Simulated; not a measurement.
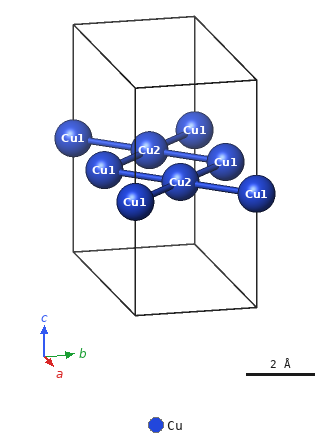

*The structure (ball-and-stick view of the 2 × 1 repeat of the cell, with the vacuum cut short, seen slightly off an axis; atoms are numbered from 1 in the order of the input).*

Near neighbours in the crystal (not all of them lie inside the picture): Cu has 4 Cu at 2.63 Å.

**Single-point calculation, with input and output: Cu**

Cu (2 atoms in the cell), computed with DFT r2SCAN, scalar-relativistic, plane waves, PAW, spin-polarised.

The structure derives from a Materials Project entry. Figures and captions count atoms from 1; the log counts them from 0 in places.

What the program printed:
```
Engine: dft, aarch64-unknown-linux-gnu
Pseudopotentials: kind: paw
Pseudopotential: Cu, paw, valence charge 19, recommended cutoff 500 eV (meta_gga), Cu.paw
Functional definition: r2SCAN
  parameter k0 = 0.174
  parameter k1 = 0.065
  parameter a1 = 4.9479
  exchange = r2scan_x(k0 = k0, k1 = k1, a1 = a1)
  correlation = r2scan_c
Crystal: 2 atoms, lattice volume = 134.928 Å³
Basis set: ecut = 500 eV, 3443 PW (Γ), exchange–correlation on 120×120×288 points (64 copies of the dense FFT grid, shifted against one another)
Bands: 24, of which v1, the nominal top of the filled ones, is band 19 counted from 1 (18 counted from 0)
Symmetry: 32 space group operations
Space group: P4/mmm (ITA 123), of the structure as read, at distance tolerance 5.1e-5 Å
Magnetic group: BNS 123.339 (UNI 999), of the structure as read, at distance tolerance 5.1e-5 Å
k-points: 63 of 400
Non-local potential: Cu, projectors of the file, l = 0: 3, l = 1: 2, l = 2: 3, l = 3: 1
PAW form: soft (Blöchl's): semilocal exchange-correlation on the pseudo side does not see the compensation charge
PAW frozen core: Cu, regenerated for the run's functional (the file was generated under x = pbe(κ = 0.804, μ = 0.2195149727645171), c = pbe(β = 0.06672455060314922))
PAW one-centre angular grid: Cu, 590 points (default); XC on 160 Gauss nodes
Initial density: superposition of atomic densities (neutral atoms: chi_scale 0, normalization atom)
Starting moments: Σ|m| = 2 μB on 2 of 2 sites
Initial wavefunctions: pseudopotential atomic-orbital guess
Functional: x = r2scan, c = r2scan; τ floored in thin density (d = 2e-4 eV/Å³)
SCF iter   1: F=—  HF=-13258.996150 eV  |F-HF|=—  |Δ(HF+E_count)|=         —  Δρ=6.52e-2 (↑6.52e-2 ↓2.37e-2)  dr2=1.94e0  dr2_τ=2.11e-2  dr2_m=2.30e0  M=0.374 μB ∫|m|=0.581 μB  β_m=0.30  ethr=3.10e-3  ⟨swp⟩=5.3  Hψ=12391  notcnv=0
preconditioner: auto → LDOS  [metal: Δε(μ)=0.053 eV  Ē_g=5.975 eV  σ=0.100 eV  W_gap=0.28  n_scr=26 (ndim 8)  ℏωp=15.0 eV  f_vac=0.641  D(μ)=2.03/eV (n_scr^D=4)]
spin=Collinear: LDOS preconditioning applied to the charge; magnetization (m = ρ↑ − ρ↓) channel mixes plain (no charge-response kernel on spin).
SCF iter   2: F=—  HF=-13258.965292 eV  |F-HF|=—  |Δ(HF+E_count)|=   3.09e-2  Δρ=4.12e-2 (↑4.12e-2 ↓3.70e-2)  dr2=8.93e-2  dr2_τ=1.65e-2  dr2_m=1.88e0  M=0.128 μB ∫|m|=0.316 μB  β_m=0.30  ethr=3.10e-3  ⟨swp⟩=2.3  Hψ=5811  notcnv=0  defer=96  κ⁻¹=1.0e0(r=1)
SCF iter   3: F=—  HF=-13259.138664 eV  |F-HF|=—  |Δ(HF+E_count)|=   1.73e-1  Δρ=3.25e-2 (↑3.25e-2 ↓2.61e-2)  dr2=8.36e-2  dr2_τ=7.29e-3  dr2_m=1.05e0  M=0.071 μB ∫|m|=0.272 μB  β_m=0.30  ethr=2.35e-4  ⟨swp⟩=2.0  Hψ=4389  notcnv=0  defer=96  κ⁻¹=3.4e-3(r=2)
SCF iter   4: F=—  HF=-13259.237695 eV  |F-HF|=—  |Δ(HF+E_count)|=   9.90e-2  Δρ=2.25e-2 (↑2.22e-2 ↓2.25e-2)  dr2=2.57e-3  dr2_τ=3.99e-3  dr2_m=6.16e-1  M=0.028 μB ∫|m|=0.213 μB  β_m=0.30  ethr=2.20e-4  ⟨swp⟩=2.3  Hψ=5014  notcnv=0  defer=96  κ⁻¹=2.5e-5(r=3)
SCF iter   5: F=—  HF=-13259.294013 eV  |F-HF|=—  |Δ(HF+E_count)|=   5.63e-2  Δρ=1.79e-2 (↑1.56e-2 ↓1.79e-2)  dr2=4.75e-3  dr2_τ=2.15e-3  dr2_m=3.45e-1  M=0.018 μB ∫|m|=0.169 μB  β_m=0.30  ethr=6.76e-6  ⟨swp⟩=2.0  Hψ=5209  notcnv=0  defer=96  κ⁻¹=2.4e-5(r=4)
SCF iter   6: F=—  HF=-13259.322384 eV  |F-HF|=—  |Δ(HF+E_count)|=   2.84e-2  Δρ=1.30e-2 (↑1.19e-2 ↓1.30e-2)  dr2=1.42e-3  dr2_τ=1.20e-3  dr2_m=1.92e-1  M=0.012 μB ∫|m|=0.137 μB  β_m=0.31  ethr=6.76e-6  ⟨swp⟩=2.3  Hψ=5139  notcnv=0  defer=96
Mixer restart at iter 6: flushing history
spin-set hold released at iteration 6 (site moments contracting): the magnetisation degrees of freedom join the quasi-Newton model from the next iteration; the mixer history was flushed
SCF iter   7: F=—  HF=-13259.336613 eV  |F-HF|=—  |Δ(HF+E_count)|=   1.42e-2  Δρ=9.34e-3 (↑9.34e-3 ↓9.08e-3)  dr2=6.23e-5  dr2_τ=6.66e-4  dr2_m=1.05e-1  M=0.007 μB ∫|m|=0.113 μB  β_m=0.40  ethr=3.74e-6  ⟨swp⟩=1.9  Hψ=4281  notcnv=0  defer=96  κ⁻¹=1.0e0(r=1)
SCF iter   8: F=—  HF=-13259.354388 eV  |F-HF|=—  |Δ(HF+E_count)|=   1.78e-2  Δρ=1.80e-3 (↑1.80e-4 ↓1.80e-3)  dr2=2.10e-3  dr2_τ=2.15e-5  dr2_m=1.20e-3  M=-0.005 μB ∫|m|=0.040 μB  β_m=0.34  ethr=1.64e-7  ⟨swp⟩=3.1  Hψ=7000  notcnv=0  defer=96  κ⁻¹=3.3e-2(r=2)
SCF iter   9: F=—  HF=-13259.354493 eV  |F-HF|=—  |Δ(HF+E_count)|=   1.06e-4  Δρ=3.37e-4 (↑3.37e-4 ↓2.43e-4)  dr2=2.07e-5  dr2_τ=5.42e-7  dr2_m=9.97e-5  M=-0.005 μB ∫|m|=0.028 μB  β_m=0.37  ethr=1.64e-7  ⟨swp⟩=2.5  Hψ=6401  notcnv=0  defer=96  κ⁻¹=8.5e-5(r=3)
SCF iter  10: F=—  HF=-13259.355122 eV  |F-HF|=—  |Δ(HF+E_count)|=   6.28e-4  Δρ=1.30e-4 (↑9.60e-5 ↓1.30e-4)  dr2=7.25e-6  dr2_τ=9.65e-8  dr2_m=1.30e-5  M=-0.002 μB ∫|m|=0.011 μB  β_m=0.42  ethr=5.45e-8  ⟨swp⟩=2.3  Hψ=5902  notcnv=0  defer=97  κ⁻¹=3.3e-5(r=4)
SCF iter  11: F=—  HF=-13259.355230 eV  |F-HF|=—  |Δ(HF+E_count)|=   1.09e-4  Δρ=2.12e-5 (↑1.65e-5 ↓2.12e-5)  dr2=1.13e-7  dr2_τ=1.16e-8  dr2_m=3.99e-7  M=-0.000 μB ∫|m|=0.001 μB  β_m=1.11  ethr=1.91e-8  ⟨swp⟩=2.4  Hψ=5525  notcnv=0  defer=97  κ⁻¹=1.2e-6(r=5)
SCF iter  12: F=—  HF=-13259.355233 eV  |F-HF|=—  |Δ(HF+E_count)|=   3.07e-6  Δρ=9.25e-6 (↑9.25e-6 ↓3.48e-6)  dr2=3.80e-8  dr2_τ=3.45e-10  dr2_m=4.47e-8  M=-0.000 μB ∫|m|=0.000 μB  β_m=0.30  ethr=2.63e-10  ⟨swp⟩=8.8  Hψ=14136  notcnv=0  κ⁻¹=2.2e-7(r=6)
SCF iter  13: F=—  HF=-13259.355233 eV  |F-HF|=—  |Δ(HF+E_count)|=   2.45e-7  Δρ=2.48e-6 (↑2.48e-6 ↓1.27e-6)  dr2=4.87e-9  dr2_τ=6.58e-11  dr2_m=2.56e-9  M=-0.000 μB ∫|m|=0.000 μB  β_m=0.72  ethr=1.00e-10  ⟨swp⟩=5.0  Hψ=10615  notcnv=0  κ⁻¹=3.7e-9(r=7)
SCF iter  14: F=—  HF=-13259.355234 eV  |F-HF|=—  |Δ(HF+E_count)|=   1.75e-7  Δρ=3.99e-7 (↑3.55e-7 ↓3.99e-7)  dr2=7.89e-11  dr2_τ=4.55e-12  dr2_m=1.29e-10  M=-0.000 μB ∫|m|=0.000 μB  β_m=0.30  ethr=1.28e-11  ⟨swp⟩=5.3  Hψ=11146  notcnv=0  κ⁻¹=1.1e-9(r=8)
SCF iter  15: F=—  HF=-13259.355234 eV  |F-HF|=—  |Δ(HF+E_count)|=   1.17e-8  Δρ=3.23e-7 (↑3.23e-7 ↓1.62e-7)  dr2=1.22e-10  dr2_τ=7.39e-13  dr2_m=3.95e-11  M=-0.000 μB ∫|m|=0.000 μB  β_m=0.55  ethr=1.00e-12  ⟨swp⟩=4.6  Hψ=10119  notcnv=0  κ⁻¹=1.8e-10(r=8)
SCF iter  16: F=-13259.355234 eV  HF=-13259.355234 eV  |F-HF|=7.28e-11  |Δ(HF+E_count)|=  6.78e-10  Δρ=5.08e-8 (↑3.21e-8 ↓5.08e-8)  dr2=2.20e-12  dr2_τ=2.59e-14  dr2_m=1.37e-12  M=-0.000 μB ∫|m|=0.000 μB  ethr=1.00e-12  ⟨swp⟩=3.3  Hψ=7722  notcnv=0
SCF 1 converged in 16 iterations: F = -13259.355234 eV  dr2 = 2.20e-12
  greatest PAW one-centre occupation: 1.000 electrons in one spin orbital (limit 2), on the Cu atom at site 1 (counted from 0), in its partial waves of l = 0
```

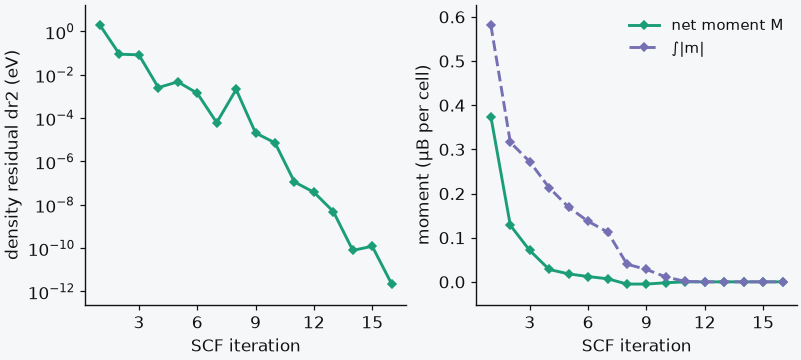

*Convergence of the self-consistent field: density residual dr2 and magnetic moment against the SCF iteration.*

The residual comes down, with one marked jump up, by a factor of about 30, at step 8. The net moment goes from 0.4 to 0.0 μB per cell, and ∫|m| falls to zero.

```
WARN: the starting moments were not kept: the SCF closed with an absolute magnetisation of 3.1e-6 μB, where they sum to 2 μB in size (2 sites). That is at most 0.1 of that sum. Measured as dr2_m measures the in/out step, that magnetisation stands 1.0e-12 eV from none, at or under the dr2_threshold of 1.0e-7 eV: it is no larger than a step whose dr2_m would equal this threshold. The system may hold no moment; this SCF shows only that its start led to no more than that. To try another start: raise the starting moments (crystal.atoms[].spin, magnetization.per_species, magnetization.initial_magnetization, or on a non-collinear deck that types none of these the spinor_matrix: blocks that start its atoms; where the total moment is fixed, keep their sum and leave initial_magnetization as it is; typed ones take the place of any that the run laid by itself, positive ones on a crystal's lanthanoids without a Hubbard term where scf.initial_density.shell_occupations: [] is typed) or, if the notice of its spin-set hold's release reads "site moments contracting" or "site moments show no strong build", lengthen the hold (scf.mixing.spin_hold: { on: { confirm: 4 } }). Each may lead to a state that holds a moment. A second SCF, from the converged charge density, with the starting moments and any scf.initial_density.shell_occupations laid on it anew, would have followed, and was not run: the deck does not ask for one (magnetization.retry_lost_moments is false, the default). To let it run, set magnetization.retry_lost_moments: true and run the deck again, where that key's refused combinations let it; where memory then withholds it, that run's warning says so.
this state was not tested for a lower state beside it, because the mixer in use, unlike msr1, does not test its closes by its own steps (another_mixer; see scf.mixing.algorithm and scf.lower_state_search)
SCF converged after 16 iterations
Magnetization: -0.0000 μB (19.0000 up, 19.0000 down)
Absolute magnetization: 0.0000 μB (∫|ρ↑−ρ↓|, with the PAW one-centre terms)
Spin contamination: 0.0000 ħ² per cell (⟨S²⟩ above its minimum at these occupations)
Per-site moments (μB) at R_I (Å): [(-5.4119123544202435e-8, 1.083407488199817), (-5.4119123544202435e-8, 1.083407488199817)]
Free energy (F): -13259.355234 eV
Harris-Foulkes:  -13259.355234 eV  (|F-HF|=7.28e-11)
Internal energy: -13259.353418 eV  (E = F + TS)
E sigma→0 (E₀):  -13259.354326 eV
Entropy (-TS):   -0.001815 eV (-0.908 meV/atom)
Fermi energy:    -1.194213 eV
--- Per-component energies (eV) ---
  E_band       = -1387.983456
  E_kinetic    = 596.452832
  E_local      = -20702.739416  (includes V_loc(G=0)·N_el)
  E_nonlocal   = 811.679011
  E_hartree    = 9573.165902
  E_xc         = -159.299443
  E_vxc        = -237.554770  (∫ρ·V_xc dr)
  E_paw        = -3376.267732  (= ΣΔE_a)
  E_vpaw       = -1019.673318  (= ΣTr[D̂ρ^β])
  E_aug_tail   = 0.000286  (compensation charges beyond the density's cutoff)
  E_vtau       = 17.520019  (kinetic-family band-sum trace: ∫τ·v_τ [+ j·A + Jᵃ·Aᵃ] dr)
  E_ewald      = -1.742643
  E_core_change = -0.602216  (= ΣΔE_core)
  E_smearing   = -0.001815  (= −TS)
  E_closure    = -0.000000  (closes the sum)
  Σ components = -13259.355234   (vs F -13259.355234, Δ=0.00e0)
--- Forces (eV/Å), atoms counted from 1 ---
  atom   1  Cu     0.00000000     0.00000000     0.00000000
  atom   2  Cu     0.00000000     0.00000000     0.00000000
  max |Σ_I F_I| component: 1.13e-28 eV/Å
--- Stress (GPa, compression-positive) ---
       -5.647954      -0.000000       0.000000
       -0.000000      -5.647954       0.000000
        0.000000       0.000000      -0.000242
  P = ⅓ Tr σ = -3.7654 GPa (-37.654 kbar)
--- Band table (eV; the first three rows and the last of 126) ---
  k-point 0 ↑: bands = ["-116.1332", "-116.1269", "-72.0677", "-72.0677", "-72.0292", "-72.0292", "-71.8573", "-71.8502", "-5.6938", "-3.7080", "-3.5915", "-2.7845", "-2.7845", "-2.6746", "-2.1382", "-2.1075", "-2.1075", "-1.9587", "-1.5508", "0.4046", "3.4498", "5.0483", "5.0483", "6.3991"]
  k-point 1 ↑: bands = ["-116.1332", "-116.1269", "-72.0677", "-72.0677", "-72.0292", "-72.0292", "-71.8573", "-71.8502", "-5.6937", "-3.7081", "-3.5915", "-2.7845", "-2.7845", "-2.6743", "-2.1382", "-2.1075", "-2.1075", "-1.9587", "-1.5508", "0.3861", "3.6938", "5.0483", "5.0483", "5.4255"]
  k-point 2 ↑: bands = ["-116.1332", "-116.1269", "-72.0677", "-72.0677", "-72.0292", "-72.0292", "-71.8573", "-71.8502", "-5.6936", "-3.7081", "-3.5914", "-2.7845", "-2.7845", "-2.6739", "-2.1383", "-2.1075", "-2.1075", "-1.9587", "-1.5508", "0.3681", "4.2475", "4.5413", "5.0484", "5.0484"]
  k-point 62 ↓: bands = ["-116.1301", "-116.1301", "-72.0716", "-72.0716", "-72.0260", "-72.0260", "-71.8537", "-71.8537", "-3.5380", "-3.5380", "-3.0659", "-3.0659", "-2.4552", "-2.4552", "-2.2760", "-2.2760", "-2.0357", "-2.0357", "0.2626", "0.2626", "1.7722", "1.7722", "5.4395", "5.4395"]
--- Löwdin populations: 2 sites ---
  site symbol       q [e]    m [muB]
     0     Cu     18.9360    -0.0000
     1     Cu     18.9360    -0.0000
  spilling = 0.003367 (of n_electrons = 38.000000)
--- Bader charges: 2 sites ---
  site symbol  charge [e]  shift [e]    m [muB]
     0     Cu      0.0000     0.0000     0.0000
     1     Cu      0.0000     0.0000     0.0000
  estimated error of the sums over rays = 5.8e-5 e
```

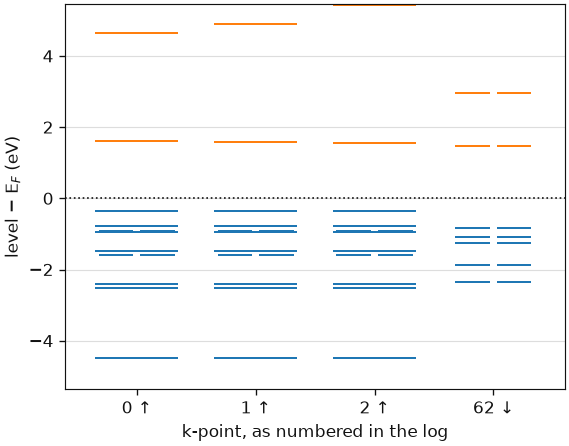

*Kohn–Sham levels near the Fermi level (dotted) at the few k-points that the log prints; levels within 0.02 eV of each other stand side by side.*

The system is metallic on the full mesh.

This output came from the following input.

Input:
```yaml
crystal:
  lattice:
    - [3.7143504567, 0.0, 0.0]
    - [0.0, 3.7143504567, 0.0]
    - [0.0, 0.0, 9.77992033]
  atoms:
    - { symbol: Cu, position: [0.0, 0.0, 0.5], spin: 1.0 }
    - { symbol: Cu, position: [0.5, 0.5, 0.5], spin: 1.0 }
magnetization:
  spin_polarized: true
basis:
  ecutwfc: 500
  fft_grid_basis: typed
kpoints:
  mp_grid: { grid: [10, 10, 4] }
hamiltonian:
  xc: r2scan
  pseudopotentials: { kind: paw }
scf:
  occupations: { method: gaussian, width: 0.1 }
output:
  forces: true
  stress: true
  eigenvalues: true
  bader: true
  write_density: true
  volumetric_format: npy
  populations: true
```

Run as:
```bash
dft run input.yaml --threads 2 --pin off --max-ram 4096MiB --backend cpu --events-out ev --progress --plain --runs-dir out
```

Key numbers:

- outcome: converged
- electrons treated: 38
- free energy: −13259.3552 eV
- Fermi energy: −1.194 eV
- gap on the k-point mesh: none (metallic)
- net moment of the cell: 0.00 μB
- integrated absolute moment: 0.00 μB
- largest force (length of the vector): under 0.001 eV/Å
- hardware: 2 threads of Arm Neoverse N1, 98 GiB of memory available, shared host
- wall time: 1.8 min (CPU time 3.5 min)
- peak memory: 0.87 GiB

Notes:

Warnings of the run: some starting moments were not kept; the state was not tested for a lower one.
